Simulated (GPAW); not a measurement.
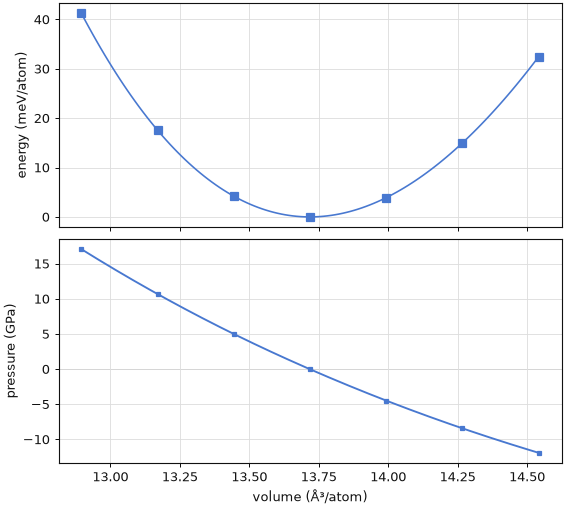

Plotted: energy and pressure against volume for SiRh₃, space group I4/mmm (No. 139).

Cell as given: a = 4.576 Å, b = 4.576 Å, c = 4.576 Å, α = 130.01°, β = 130.01°, γ = 73.39°; 4 atoms.

How it was computed, with GPAW 26.7.0: PAW DFT in plane waves, on a grid or in atomic orbitals, no spin polarisation; energies at scaled volumes of the given cell, shape and fractions fixed, counted from the fit's minimum, third-order Birch-Murnaghan fit. Level: PBE.

- k mesh: 10×10×10
- occupations: Fermi–Dirac
- smearing width: 0.05 eV
- potentials: GPAW PAW data sets (gpaw data 1.2.1)
- wave cutoff: 600 eV
- program settings: basis pw

How stiff is the solid, and where is its volume at rest?

Answer. A third-order Birch–Murnaghan fit gives V0 = 13.72 Å³/atom, B0 = 236 GPa and B′ = 5.0.

How does the pressure vary with volume?

Answer. It falls from 17.07 GPa at volume 12.90 Å³/atom to −11.91 GPa at 14.54 Å³/atom, and changes sign near 13.72 Å³/atom.

Limits of the calculation: shape and atomic fractions are frozen while scaling, which makes layered, chain and framework solids too stiff.

Cost: the PBE equation of state behind this (4 atoms in its input) took 37 min (wall time) on one thread of Arm Neoverse V1. The host was shared with other jobs.
